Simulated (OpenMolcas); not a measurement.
# revTPSS/6-311++G(d,p) run of C2H7N (dimethylamine)

What is the energy change on altering one bond length of C2H7N (dimethylamine) at revTPSS/6-311++G**? 

Program for the calculation: OpenMolcas 26.06.

**Measured values to compare with.**

NIST CCCBDB quotes, for the gas: dipole moment 1.03 D.

How close the calculation comes is told below.

**1. The system as given**

C2H7N has 10 atoms, charge 0, and is taken as a singlet. SMILES: `CNC`. The coordinates come from a PBE0-D4/def2-TZVP relaxation.

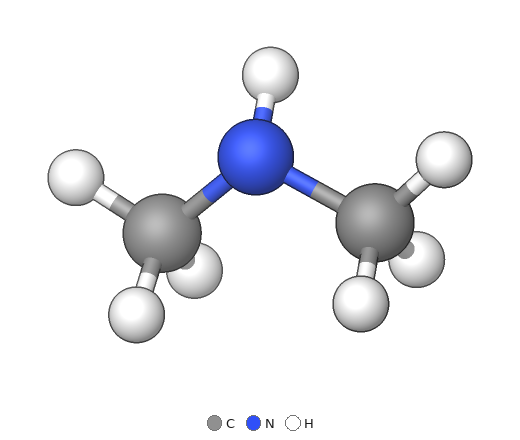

The structure, seen from a chosen angle (carbon grey, nitrogen blue, hydrogen white).

**2. Energy and gradient at revTPSS/6-311++G(d,p)**

File job.inp:

```
>>> EXPORT MOLCAS_PRINT=2

&GATEWAY
  BASLIB = $CurrDir
  COORD
  10
  angstrom
  C       -0.856700       0.407300      -0.748800
  N       -0.459900      -0.174400       0.512500
  C        0.945800      -0.503900       0.558500
  H       -1.910600       0.690500      -0.714000
  H       -0.740700      -0.334800      -1.544500
  H       -0.268400       1.295100      -1.038900
  H       -0.689100       0.456900       1.268600
  H        1.158300      -1.294800      -0.167100
  H        1.207400      -0.885700       1.547500
  H        1.613700       0.343700       0.326200
  BASIS = 6-311ppGss
  GROUP = NoSym

&SEWARD

&SCF
  KSDFT = 2
  1.0 MGGA_X_REVTPSS
  1.0 MGGA_C_REVTPSS
  PRORBITALS = 1 1

&ALASKA
```

The basis set 6-311++G** is read from a file made from the Basis Set Exchange's data (not shown).

Launch:

```bash
export MOLCAS_MEM=1860
pymolcas job.inp > job.log
```

The log of the run:

```text
--- Start Module: gateway ---
[...]
--- Stop Module: gateway /rc=_RC_ALL_IS_WELL_ ---
[...]
      Basis functions          115
[...]
--- Start Module: scf ---
[...]
       Convergence after  11 Iterations
[...]
::    Total KS-DFT energy                            -135.1836077765
[...]
      Total spin, S                                     0.0000000000
[...]
      Total electronic charge=   26.000000
      Total            charge=   -0.000000
[...]
      Dipole Moment (debye):
      Origin of the operator (angstrom)=   -0.1109   -0.0739    0.1014
                   X=  4.0432E-01               Y=  9.0445E-01               Z=  7.2845E-02           Total=  9.9338E-01
      Quadrupole Moment (debye*angstrom):
[...]
--- Stop Module: scf /rc=_RC_ALL_IS_WELL_ ---
[...]
--- Start Module: alaska ---
[...]
 *              Molecular gradients               *
 **************************************************
  Irreducible representation: a
 ------------------------------------------------------------------------------------------
                              X                       Y                       Z
 ------------------------------------------------------------------------------------------
  C1                2.80847360123193E-03   -3.39455235020925E-03    7.92745605152589E-03
  N2                6.56628499975831E-03    7.89796615522409E-03   -3.54566748894669E-03
  C3               -8.74109475561990E-03    2.42645368447147E-03   -5.25167773685276E-04
  H4                3.44554728328550E-03   -7.98636844951739E-04   -8.30790666264541E-04
  H5               -7.95148167399382E-04    2.95041791331530E-03    1.96319010230583E-03
  H6               -2.53794352140990E-03   -3.62926672025665E-03    7.72473787159500E-04
  H7                1.64708479436471E-03   -5.25835676774644E-03   -5.92890441447036E-03
  H8                1.64357433963147E-04    2.48082187588006E-03    2.69500528068045E-03
[...]
--- Stop Module: alaska /rc=_RC_ALL_IS_WELL_ ---
[...]
```

Run time: 33 s. Hardware: 1 thread of Arm Neoverse V1, shared host; peak memory 0.7 GiB.

**3. The distorted shape, same level**

File job.input:

```
&GATEWAY
  BasLib=$CurrDir
  Coord
  10
  angstrom
  C        0.724146      -0.017499      -0.801000
  N        1.120946      -0.599199       0.460300
  C        2.526646      -0.928699       0.506300
  H       -1.910600       0.690500      -0.714000
  H        0.840146      -0.759599      -1.596700
  H        1.312446       0.870301      -1.091100
  H        0.891746       0.032101       1.216400
  H        2.739146      -1.719599      -0.219300
  H        2.788246      -1.310499       1.495300
  H        3.194546      -0.081099       0.274000
  Basis=6-311ppGss
  Group=NoSym

&SEWARD

&SCF
  KSDFT=2
  1.0 MGGA_X_REVTPSS
  1.0 MGGA_C_REVTPSS
  PrOrbitals=1 1

&ALASKA
```

The basis set 6-311++G** is read from a file made from the Basis Set Exchange's data (not shown).

Launch:

```bash
export MOLCAS_MEM=1860
pymolcas job.input > job.log
```

The log of the run:

```text
--- Start Module: gateway ---
[...]
--- Stop Module: gateway /rc=_RC_ALL_IS_WELL_ ---
[...]
      Basis functions          115
[...]
--- Start Module: scf ---
[...]
       Convergence after  20 Iterations
[...]
::    Total KS-DFT energy                            -134.9957444799
[...]
      Total spin, S                                     0.0000000000
[...]
      Total electronic charge=   26.000000
      Total            charge=   -0.000000
[...]
      Dipole Moment (debye):
      Origin of the operator (angstrom)=    1.4346   -0.4892    0.0504
                   X=  3.4834E+00               Y= -1.2017E-01               Z=  7.0187E-01           Total=  3.5554E+00
      Quadrupole Moment (debye*angstrom):
[...]
--- Stop Module: scf /rc=_RC_ALL_IS_WELL_ ---
[...]
--- Start Module: alaska ---
[...]
 *              Molecular gradients               *
 **************************************************
  Irreducible representation: a
 ------------------------------------------------------------------------------------------
                              X                       Y                       Z
 ------------------------------------------------------------------------------------------
  C1               -2.14275454683008E-02    1.63493969072448E-02   -1.16565133230799E-02
  N2                3.40899708337821E-02   -1.58006499918590E-02    1.37328745101248E-02
  C3               -1.79204050688329E-02    1.12826146740468E-02    5.84207880469734E-03
  H4               -3.07649505919936E-02    7.78344152961946E-03    1.54612061506655E-03
  H5                1.18472732563820E-02    2.68670605107357E-03    1.39966860301710E-03
  H6                2.21925459589198E-02   -1.54682809696101E-02   -4.53048924382093E-03
  H7                3.39473850248240E-04   -7.75556937409760E-03   -5.18218623208444E-03
  H8               -5.88260610838276E-04    2.57087339348905E-03    2.27879989087176E-03
[...]
--- Stop Module: alaska /rc=_RC_ALL_IS_WELL_ ---
[...]
```

It took 47 s on 1 thread of Arm Neoverse V1, shared host; peak memory 0.7 GiB.

**4. What came out**

At revTPSS/6-311++G**:

```
                                                         quantity          value
                                        first shape: total energy  -135.18361 Eh
                                       first shape: dipole moment         0.99 D
                                         first shape: HOMO energy       -5.11 eV
                                         first shape: LUMO energy       -0.28 eV
                                       first shape: HOMO–LUMO gap        4.83 eV
                            first shape: largest force on an atom     0.559 eV/Å
                                    distorted shape: total energy  -134.99574 Eh
                                   distorted shape: dipole moment         3.56 D
                                     distorted shape: HOMO energy       -5.69 eV
                                     distorted shape: LUMO energy       -4.24 eV
                                   distorted shape: HOMO–LUMO gap        1.45 eV
                        distorted shape: largest force on an atom     2.057 eV/Å
energy change with the C1–H4 bond stretched from 1.092 to 2.730 Å       5.112 eV
```

One bond (distorted shape) is far stretched, which a spin-restricted single reference describes badly; a broken-symmetry solution may lie lower. With the C1–H4 bond stretched from 1.092 to 2.730 Å the energy rises by 5.11 eV (493 kJ/mol). The first shape isn't relaxed at this level, so the change isn't measured from a minimum. A restricted reference can't describe the breaking bond well at this length. The largest force (first shape) is 0.56 eV/Å: the shape isn't a stationary point for this species at this level. Experiment gives 1.03 D for the dipole moment (NIST CCCBDB), so the computed value is 0.04 D (4 %) too low.
